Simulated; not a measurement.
Geometry relaxation, with input and output: LaGdAl4 (part 1 of 2)

The run: geometry relaxation of LaGdAl4 (6 atoms in the cell). Method and program: DFT, PBEsol, plane waves, PAW, spin-polarised.

The structure derives from a Materials Project entry. Figures and captions count atoms from 1; the log counts them from 0 in places.

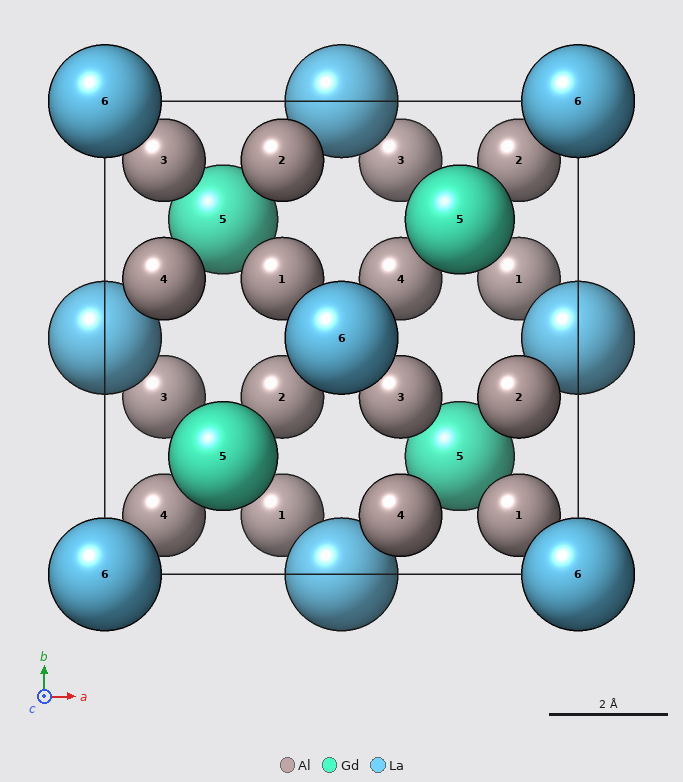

*The input geometry (spheres-only view of the cell 4 times as large as that of the calculation, set on its symmetry axes, along the c axis; atoms are numbered from 1 in the order of the input). An atom can appear more than once, as a periodic image.*

Input
```yaml
crystal:
  lattice:
    - [0.0, 4.02302802, 4.02302802]
    - [4.02302802, 0.0, 4.02302802]
    - [4.02302802, 4.02302802, 0.0]
  atoms:
    - { symbol: Al, position: [0.62489933, 0.12530201, 0.62489933], spin: -0.5 }
    - { symbol: Al, position: [0.62489933, 0.62489933, 0.12530201], spin: -1.0 }
    - { symbol: Al, position: [0.62489933, 0.62489933, 0.62489933], spin: -2.0 }
    - { symbol: Al, position: [0.12530201, 0.62489933, 0.62489933], spin: -1.0 }
    - { symbol: Gd, position: [0.25, 0.25, 0.25], spin: 2.0 }
    - { symbol: La, position: [0.0, 0.0, 0.0], spin: 1.0 }
basis:
  ecutwfc: 420
  precision: f64
kpoints:
  mp_grid: { grid: [4, 4, 4] }
hamiltonian:
  xc: pbesol
scf:
  occupations: { method: gaussian, width: 0.05 }
  lower_state_search: "off"
  eigensolver: { kind: davidson }
output:
  forces: true
  eigenvalues: true
  stress: true
magnetization:
  spin_polarized: true
relax:
  adjacent_minimum: "off"
  f_tol: 0.005
  max_steps: 80
  cell: { stress_tol: 0.05 }
```

Hardware: 8 threads of Arm Neoverse V2, 24 GiB of memory available, shared host.

Launched with:
```bash
dft run input.yaml --threads 8 --pin off --max-ram 14336MiB --backend cpu --events-out ev --progress --plain --runs-dir out
```

Output
```
The last accepted step is kept in [file] (removed where the run ends without a failure and the disk answers)
Engine: dft, aarch64-unknown-linux-gnu
Pseudopotentials: kind: paw
Pseudopotential: Al, paw, valence charge 3, recommended cutoff 420 eV (normal), Al.paw
Pseudopotential: Gd, paw, valence charge 18, recommended cutoff 420 eV (normal), Gd.paw
Pseudopotential: La, paw, valence charge 11, recommended cutoff 420 eV (normal), La.paw
Functional definition: PBEsol
  exchange = pbesol_x
  correlation = pbesol_c
Crystal: 6 atoms, lattice volume = 130.223 Å³
Basis set: ecut = 420 eV, 2637 PW (Γ), exchange–correlation on 80×80×80 points (8 copies of the dense FFT grid, shifted against one another)
Bands: 31, of which v1, the nominal top of the filled ones, is band 21 counted from 1 (20 counted from 0)
Symmetry: 2 space group operations
Space group: Cm (ITA 8), of the structure as read, at distance tolerance 5.1e-5 Å
Magnetic group: BNS 8.32 (UNI 39), of the structure as read, at distance tolerance 5.1e-5 Å
k-points: 24 of 64 (time reversal used)
Non-local potential: Al, projectors of the file, l = 0: 2, l = 1: 2, l = 2: 1
Non-local potential: Gd, projectors of the file, l = 0: 3, l = 1: 2, l = 2: 2, l = 3: 3
Non-local potential: La, projectors of the file, l = 0: 3, l = 1: 2, l = 2: 2, l = 3: 3
PAW form: soft (Blöchl's): semilocal exchange-correlation on the pseudo side does not see the compensation charge
PAW frozen core: Al, regenerated for the run's functional, and the local potential with it (the file was generated under x = pbe(κ = 0.804, μ = 0.2195149727645171), c = pbe(β = 0.06672455060314922))
PAW frozen core: Gd, regenerated for the run's functional, and the local potential with it (the file was generated under x = pbe(κ = 0.804, μ = 0.2195149727645171), c = pbe(β = 0.06672455060314922))
PAW frozen core: La, regenerated for the run's functional, and the local potential with it (the file was generated under x = pbe(κ = 0.804, μ = 0.2195149727645171), c = pbe(β = 0.06672455060314922))
PAW one-centre angular grid: Al, 110 points (default); XC on 64 Gauss nodes
PAW one-centre angular grid: Gd, 590 points (default); XC on 64 Gauss nodes
PAW one-centre angular grid: La, 590 points (default); XC on 64 Gauss nodes
Initial density: superposition of atomic densities (chi_scale 0.1, normalization cell)
Starting moments: Σ|m| = 7.5 μB on 6 of 6 sites
Initial wavefunctions: pseudopotential atomic-orbital guess
Functional: x = pbesol(κ = 0.804, μ = 0.12345679012345678), c = pbesol(β = 0.046)
iter 1 solved again at ethr=6.84e-3 eV; its pass at ethr=1.00e-1 eV (dr2=2.81e0 eV) is discarded
SCF iter   1: F=—  HF=-17484.293827 eV  |F-HF|=—  |Δ(HF+E_count)|=         —  Δρ=2.30e-1 (↑1.92e-1 ↓2.30e-1)  dr2=2.87e0  dr2_m=5.28e1  M=5.874 μB ∫|m|=7.486 μB  β_m=0.30  ethr=6.84e-3  ⟨swp⟩=4.9  Hψ=8294  notcnv=0
preconditioner: auto → Kerker (q_TF=auto, 2.250 Å⁻¹)  [metal: Δε(μ)=0.036 eV  Ē_g=6.330 eV  σ=0.050 eV  W_gap=0.36  n_scr=26 (ndim 8)  ℏωp=18.1 eV  f_vac=0.000  D(μ)=3.42/eV (n_scr^D=14)]
spin=Collinear: Kerker preconditioning applied to the charge; magnetization (m = ρ↑ − ρ↓) channel mixes plain (no charge-response kernel on spin).
SCF iter   2: F=—  HF=-17487.869125 eV  |F-HF|=—  |Δ(HF+E_count)|=    3.58e0  Δρ=1.56e-1 (↑1.56e-1 ↓2.61e-2)  dr2=2.86e1  dr2_m=9.08e0  M=4.426 μB ∫|m|=5.636 μB  β_m=0.30  ethr=6.84e-3  ⟨swp⟩=3.5  Hψ=3413  notcnv=0
SCF iter   3: F=—  HF=-17488.419847 eV  |F-HF|=—  |Δ(HF+E_count)|=   5.51e-1  Δρ=1.60e-1 (↑1.24e-1 ↓1.60e-1)  dr2=2.44e0  dr2_m=2.40e1  M=6.482 μB ∫|m|=7.592 μB  β_m=0.30  ethr=6.84e-3  ⟨swp⟩=3.5  Hψ=3463  notcnv=0
SCF iter   4: F=—  HF=-17489.450959 eV  |F-HF|=—  |Δ(HF+E_count)|=    1.03e0  Δρ=1.18e-1 (↑8.48e-2 ↓1.18e-1)  dr2=1.73e0  dr2_m=1.23e1  M=6.749 μB ∫|m|=7.583 μB  β_m=0.30  ethr=5.94e-3  ⟨swp⟩=2.9  Hψ=3109  notcnv=0  defer=102
SCF iter   5: F=—  HF=-17489.940942 eV  |F-HF|=—  |Δ(HF+E_count)|=   4.90e-1  Δρ=8.71e-2 (↑5.89e-2 ↓8.71e-2)  dr2=1.27e0  dr2_m=6.35e0  M=6.913 μB ∫|m|=7.554 μB  β_m=0.30  ethr=4.22e-3  ⟨swp⟩=4.1  Hψ=3263  notcnv=0  defer=19
SCF iter   6: F=—  HF=-17490.137653 eV  |F-HF|=—  |Δ(HF+E_count)|=   1.97e-1  Δρ=6.20e-2 (↑4.47e-2 ↓6.20e-2)  dr2=5.26e-1  dr2_m=3.39e0  M=7.069 μB ∫|m|=7.531 μB  β_m=0.30  ethr=3.11e-3  ⟨swp⟩=3.0  Hψ=3172  notcnv=0
SCF iter   7: F=—  HF=-17490.343480 eV  |F-HF|=—  |Δ(HF+E_count)|=   2.06e-1  Δρ=4.70e-2 (↑2.99e-2 ↓4.70e-2)  dr2=5.06e-1  dr2_m=1.76e0  M=7.220 μB ∫|m|=7.551 μB  β_m=0.30  ethr=1.28e-3  ⟨swp⟩=5.0  Hψ=3240  notcnv=0  defer=1
Mixer restart at iter 7: flushing history
spin-set hold released at iteration 7 (site moments contracting): the magnetisation degrees of freedom join the quasi-Newton model from the next iteration; the mixer history was flushed
iter 8 solved again at ethr=7.20e-5 eV; its pass at ethr=1.24e-3 eV (dr2=2.95e-2 eV) is discarded
SCF iter   8: F=—  HF=-17490.386147 eV  |F-HF|=—  |Δ(HF+E_count)|=   4.27e-2  Δρ=2.78e-2 (↑2.48e-2 ↓2.78e-2)  dr2=2.16e-2  dr2_m=8.25e-1  M=7.217 μB ∫|m|=7.461 μB  β_m=0.60  ethr=7.20e-5  ⟨swp⟩=7.2  Hψ=8812  notcnv=0  defer=23
eigensolver tolerance schedule: the retry pair's looser diagonalisation over-reported the residual by 0.37 of it (diagonalisation noise at 0.40 of the residual, at the tolerance the schedule requests for it); recorded, not acted on — ethr = c·dr2/N_el stays at c = 1.0e-1
SCF iter   9: F=—  HF=-17490.757885 eV  |F-HF|=—  |Δ(HF+E_count)|=   3.72e-1  Δρ=1.61e-2 (↑5.53e-3 ↓1.61e-2)  dr2=6.51e-1  dr2_m=3.79e-2  M=7.419 μB ∫|m|=7.559 μB  β_m=0.48  ethr=5.27e-5  ⟨swp⟩=9.2  Hψ=7067  notcnv=0  defer=154
SCF iter  10: F=—  HF=-17490.496358 eV  |F-HF|=—  |Δ(HF+E_count)|=   2.62e-1  Δρ=5.29e-3 (↑9.14e-4 ↓5.29e-3)  dr2=4.35e-2  dr2_m=9.07e-3  M=7.462 μB ∫|m|=7.580 μB  β_m=0.56  ethr=5.27e-5  ⟨swp⟩=9.0  Hψ=7217  notcnv=0  defer=6
SCF iter  11: F=—  HF=-17490.489548 eV  |F-HF|=—  |Δ(HF+E_count)|=   6.81e-3  Δρ=1.51e-3 (↑8.31e-4 ↓1.51e-3)  dr2=7.84e-3  dr2_m=4.71e-4  M=7.483 μB ∫|m|=7.591 μB  β_m=0.78  ethr=5.27e-5  ⟨swp⟩=5.1  Hψ=3789  notcnv=0  defer=5
SCF iter  12: F=—  HF=-17490.489026 eV  |F-HF|=—  |Δ(HF+E_count)|=   5.22e-4  Δρ=5.21e-4 (↑3.39e-4 ↓5.21e-4)  dr2=1.44e-4  dr2_m=1.93e-4  M=7.516 μB ∫|m|=7.621 μB  β_m=0.89  ethr=1.91e-5  ⟨swp⟩=5.5  Hψ=4172  notcnv=0  defer=80
SCF iter  13: F=—  HF=-17490.489313 eV  |F-HF|=—  |Δ(HF+E_count)|=   2.87e-4  Δρ=5.04e-4 (↑1.12e-4 ↓5.04e-4)  dr2=5.69e-4  dr2_m=7.36e-5  M=7.532 μB ∫|m|=7.635 μB  β_m=0.89  ethr=3.51e-7  ⟨swp⟩=5.7  Hψ=4701  notcnv=0  defer=4
SCF iter  14: F=—  HF=-17490.489310 eV  |F-HF|=—  |Δ(HF+E_count)|=   3.32e-6  Δρ=3.86e-4 (↑7.33e-5 ↓3.86e-4)  dr2=2.36e-4  dr2_m=4.87e-5  M=7.550 μB ∫|m|=7.652 μB  β_m=0.94  ethr=3.51e-7  ⟨swp⟩=5.1  Hψ=4168  notcnv=0  defer=3
SCF iter  15: F=—  HF=-17490.489292 eV  |F-HF|=—  |Δ(HF+E_count)|=   1.84e-5  Δρ=1.58e-4 (↑3.82e-5 ↓1.58e-4)  dr2=4.44e-5  dr2_m=7.97e-6  M=7.556 μB ∫|m|=7.657 μB  β_m=0.97  ethr=3.51e-7  ⟨swp⟩=2.6  Hψ=2662  notcnv=0  defer=3
SCF iter  16: F=—  HF=-17490.489307 eV  |F-HF|=—  |Δ(HF+E_count)|=   1.58e-5  Δρ=1.62e-5 (↑1.62e-5 ↓1.53e-5)  dr2=5.36e-7  dr2_m=1.57e-7  M=7.561 μB ∫|m|=7.662 μB  β_m=0.99  ethr=1.08e-7  ⟨swp⟩=4.5  Hψ=2967  notcnv=0  defer=3
SCF iter  17: F=—  HF=-17490.489310 eV  |F-HF|=—  |Δ(HF+E_count)|=   2.47e-6  Δρ=2.10e-5 (↑1.65e-5 ↓2.10e-5)  dr2=2.92e-6  dr2_m=1.81e-8  M=7.563 μB ∫|m|=7.665 μB  β_m=0.99  ethr=1.31e-9  ⟨swp⟩=6.3  Hψ=5381  notcnv=0  defer=3
SCF iter  18: F=—  HF=-17490.489310 eV  |F-HF|=—  |Δ(HF+E_count)|=   4.12e-7  Δρ=7.49e-6 (↑4.74e-6 ↓7.49e-6)  dr2=3.86e-7  dr2_m=3.42e-9  M=7.564 μB ∫|m|=7.665 μB  β_m=0.99  ethr=1.31e-9  ⟨swp⟩=4.0  Hψ=3030  notcnv=0  defer=1
SCF iter  19: F=-17490.489309 eV  HF=-17490.489309 eV  |F-HF|=2.50e-8  |Δ(HF+E_count)|=   5.10e-8  Δρ=1.84e-6 (↑1.20e-6 ↓1.84e-6)  dr2=2.09e-8  dr2_m=2.61e-10  M=7.564 μB ∫|m|=7.665 μB  ethr=9.43e-10  ⟨swp⟩=4.1  Hψ=2701  notcnv=0  defer=2
SCF 1 converged in 19 iterations: F = -17490.489309 eV  dr2 = 2.09e-8
  Residual-converged pass: ⟨swp⟩=4.8  Hψ=3818  notcnv=0  max |occ|·‖R‖ = 6.6e-6 eV (tolerance 6.7e-6 eV)  dr2=4.64e-9  dr2_m=3.59e-10  dr2_onsite=3.11e-9  max |Δocc| = 6.1e-9
  greatest PAW one-centre occupation: 0.998 electrons in one spin orbital (limit 2), on the Gd atom at site 4 (counted from 0), in its partial waves of l = 0
relax step   1: F+E_penalty+E_count = -17490.48930946 eV  Δ(F+E_penalty+E_count) = +0.000e0 eV  max|allowed force component| = 1.995e-2 eV/Å  Δτ_max = 0.0000 Å  P = -2.322 GPa  Ω = 130.223 Å³  (19 SCF iters, dr2 threshold 1.00e-7 eV, accepted)
Crystal: 6 atoms, lattice volume = 123.780 Å³
Basis set: ecut = 420 eV, 2421 PW (Γ), exchange–correlation on 80×80×80 points (8 copies of the dense FFT grid, shifted against one another)
Initial density: handed on by an earlier stage of this run
Starting moments: Σ|m| = 7.5 μB on 6 of 6 sites; this step starts from the density that it was given
Initial wavefunctions: those handed on with the density
iter 1 solved again at ethr=1.58e-5 eV; its pass at ethr=1.00e-1 eV (dr2=6.47e-3 eV) is discarded
SCF iter   1: F=—  HF=-17490.495816 eV  |F-HF|=—  |Δ(HF+E_count)|=         —  Δρ=9.56e-3 (↑6.23e-3 ↓9.56e-3)  dr2=2.47e-2  dr2_m=6.90e-2  M=7.495 μB ∫|m|=7.617 μB  β_m=0.30  ethr=1.58e-5  ⟨swp⟩=11.8  Hψ=11915  notcnv=0
eigensolver tolerance schedule calibrated: the retry pair's looser diagonalisation under-reported the residual by θ = 0.74 (0.19/decade); ethr = c·dr2/N_el runs at the constant in force after the calibration composes with the one it found (an armed cap, an earlier calibration), c = 2.7e-2
preconditioner: auto → Kerker (q_TF=auto, 2.269 Å⁻¹)  [metal: Δε(μ)=0.041 eV  Ē_g=7.300 eV  σ=0.050 eV  W_gap=0.40  n_scr=26 (ndim 8)  ℏωp=18.6 eV  f_vac=0.000  D(μ)=5.22/eV (n_scr^D=58)]
spin=Collinear: Kerker preconditioning applied to the charge; magnetization (m = ρ↑ − ρ↓) channel mixes plain (no charge-response kernel on spin).
SCF iter   2: F=—  HF=-17490.501581 eV  |F-HF|=—  |Δ(HF+E_count)|=   5.77e-3  Δρ=5.78e-3 (↑5.00e-3 ↓5.78e-3)  dr2=3.05e-3  dr2_m=3.26e-2  M=7.500 μB ∫|m|=7.615 μB  β_m=0.51  ethr=1.58e-5  ⟨swp⟩=5.0  Hψ=4040  notcnv=0
SCF iter   3: F=—  HF=-17490.513183 eV  |F-HF|=—  |Δ(HF+E_count)|=   1.16e-2  Δρ=2.87e-3 (↑1.25e-3 ↓2.87e-3)  dr2=6.11e-3  dr2_m=4.21e-3  M=7.552 μB ∫|m|=7.653 μB  β_m=0.47  ethr=1.97e-6  ⟨swp⟩=4.7  Hψ=4997  notcnv=0
SCF iter   4: F=—  HF=-17490.512739 eV  |F-HF|=—  |Δ(HF+E_count)|=   4.44e-4  Δρ=3.11e-4 (↑2.22e-4 ↓3.11e-4)  dr2=3.29e-4  dr2_m=4.30e-5  M=7.561 μB ∫|m|=7.657 μB  β_m=0.74  ethr=1.97e-6  ⟨swp⟩=4.9  Hψ=4309  notcnv=0
SCF iter   5: F=—  HF=-17490.512794 eV  |F-HF|=—  |Δ(HF+E_count)|=   5.54e-5  Δρ=1.55e-4 (↑9.38e-5 ↓1.55e-4)  dr2=1.90e-5  dr2_m=1.55e-5  M=7.578 μB ∫|m|=7.671 μB  β_m=0.70  ethr=2.12e-7  ⟨swp⟩=5.7  Hψ=3993  notcnv=0
SCF iter   6: F=—  HF=-17490.512805 eV  |F-HF|=—  |Δ(HF+E_count)|=   1.06e-5  Δρ=6.76e-5 (↑5.11e-5 ↓6.76e-5)  dr2=4.30e-6  dr2_m=3.34e-6  M=7.582 μB ∫|m|=7.675 μB  β_m=0.85  ethr=1.23e-8  ⟨swp⟩=4.9  Hψ=3844  notcnv=0
SCF iter   7: F=-17490.512817 eV  HF=-17490.512816 eV  |F-HF|=8.89e-7  |Δ(HF+E_count)|=   1.11e-5  Δρ=2.45e-5 (↑2.45e-5 ↓2.36e-5)  dr2=4.25e-7  dr2_m=5.37e-7  M=7.589 μB ∫|m|=7.681 μB  ethr=2.78e-9  ⟨swp⟩=6.1  Hψ=4564  notcnv=0
SCF 2 converged in 7 iterations: F = -17490.512817 eV  dr2 = 4.25e-7
  Residual-converged pass: ⟨swp⟩=3.3  Hψ=3273  notcnv=0  max |occ|·‖R‖ = 1.6e-5 eV (tolerance 1.6e-5 eV)  dr2=4.26e-7  dr2_m=5.38e-7  dr2_onsite=2.15e-7  max |Δocc| = 2.3e-9
relax step   2: F+E_penalty+E_count = -17490.51281672 eV  Δ(F+E_penalty+E_count) = -2.351e-2 eV  max|allowed force component| = 6.215e-3 eV/Å  Δτ_max = 0.0039 Å  P = +1.398 GPa  Ω = 123.780 Å³  energy of the carried Pulay correction = +1.601e-3 eV  (7 SCF iters, dr2 threshold 6.00e-7 eV, accepted)
Crystal: 6 atoms, lattice volume = 126.124 Å³
Basis set: ecut = 420 eV, 2445 PW (Γ), exchange–correlation on 80×80×80 points (8 copies of the dense FFT grid, shifted against one another)
iter 1 solved again at ethr=2.94e-6 eV; its pass at ethr=1.00e-1 eV (dr2=1.20e-3 eV) is discarded
SCF iter   1: F=—  HF=-17490.519515 eV  |F-HF|=—  |Δ(HF+E_count)|=         —  Δρ=3.75e-3 (↑2.32e-3 ↓3.75e-3)  dr2=4.64e-3  dr2_m=1.04e-2  M=7.613 μB ∫|m|=7.699 μB  β_m=0.30  ethr=2.94e-6  ⟨swp⟩=11.7  Hψ=11570  notcnv=0
eigensolver tolerance schedule calibrated: the retry pair's looser diagonalisation under-reported the residual by θ = 0.74 (0.16/decade); ethr = c·dr2/N_el runs at the constant in force after the calibration composes with the one it found (an armed cap, an earlier calibration), c = 3.7e-2
preconditioner: auto → Kerker (q_TF=auto, 2.262 Å⁻¹)  [metal: Δε(μ)=0.038 eV  Ē_g=7.241 eV  σ=0.050 eV  W_gap=0.41  n_scr=26 (ndim 8)  ℏωp=18.4 eV  f_vac=0.000  D(μ)=6.11/eV (n_scr^D=58)]
spin=Collinear: Kerker preconditioning applied to the charge; magnetization (m = ρ↑ − ρ↓) channel mixes plain (no charge-response kernel on spin).
SCF iter   2: F=—  HF=-17490.520271 eV  |F-HF|=—  |Δ(HF+E_count)|=   7.56e-4  Δρ=2.00e-3 (↑1.87e-3 ↓2.00e-3)  dr2=2.89e-4  dr2_m=4.28e-3  M=7.620 μB ∫|m|=7.707 μB  β_m=0.44  ethr=2.94e-6  ⟨swp⟩=3.6  Hψ=3459  notcnv=0
SCF iter   3: F=—  HF=-17490.521713 eV  |F-HF|=—  |Δ(HF+E_count)|=   1.44e-3  Δρ=1.36e-3 (↑6.93e-4 ↓1.36e-3)  dr2=9.93e-4  dr2_m=1.13e-3  M=7.602 μB ∫|m|=7.692 μB  β_m=0.44  ethr=2.64e-7  ⟨swp⟩=4.9  Hψ=4314  notcnv=0
SCF iter   4: F=—  HF=-17490.521845 eV  |F-HF|=—  |Δ(HF+E_count)|=   1.32e-4  Δρ=9.49e-5 (↑9.49e-5 ↓9.16e-5)  dr2=4.01e-5  dr2_m=5.97e-6  M=7.600 μB ∫|m|=7.692 μB  β_m=0.72  ethr=2.64e-7  ⟨swp⟩=5.0  Hψ=3911  notcnv=0
SCF iter   5: F=—  HF=-17490.521851 eV  |F-HF|=—  |Δ(HF+E_count)|=   6.39e-6  Δρ=3.98e-5 (↑2.07e-5 ↓3.98e-5)  dr2=2.91e-6  dr2_m=5.06e-7  M=7.595 μB ∫|m|=7.688 μB  β_m=0.71  ethr=3.66e-8  ⟨swp⟩=5.5  Hψ=3510  notcnv=0
SCF iter   6: F=-17490.521852 eV  HF=-17490.521852 eV  |F-HF|=1.08e-7  |Δ(HF+E_count)|=   2.95e-7  Δρ=1.20e-5 (↑1.20e-5 ↓9.93e-6)  dr2=1.87e-7  dr2_m=1.05e-7  M=7.594 μB ∫|m|=7.687 μB  ethr=2.66e-9  ⟨swp⟩=5.3  Hψ=4032  notcnv=0
SCF 3 converged in 6 iterations: F = -17490.521852 eV  dr2 = 1.87e-7
  Residual-converged pass: ⟨swp⟩=3.7  Hψ=3433  notcnv=0  max |occ|·‖R‖ = 1.6e-5 eV (tolerance 1.6e-5 eV)  dr2=1.95e-7  dr2_m=1.06e-7  dr2_onsite=2.84e-7  max |Δocc| = 5.9e-9
relax step   3: F+E_penalty+E_count = -17490.52185181 eV  Δ(F+E_penalty+E_count) = -9.035e-3 eV  max|allowed force component| = 2.412e-3 eV/Å  Δτ_max = 0.0011 Å  P = -0.064 GPa  Ω = 126.124 Å³  energy of the carried Pulay correction = +1.009e-3 eV  (6 SCF iters, dr2 threshold 6.00e-7 eV, accepted)
Crystal: 6 atoms, lattice volume = 126.019 Å³
iter 1 solved again at ethr=2.06e-7 eV; its pass at ethr=1.00e-1 eV (dr2=8.46e-5 eV) is discarded
```

Time and hardware: the run behind this (6 atoms in its input) took 23 s of wall time on 8 threads of Arm Neoverse V2. The machine was shared, and the program was a development build.
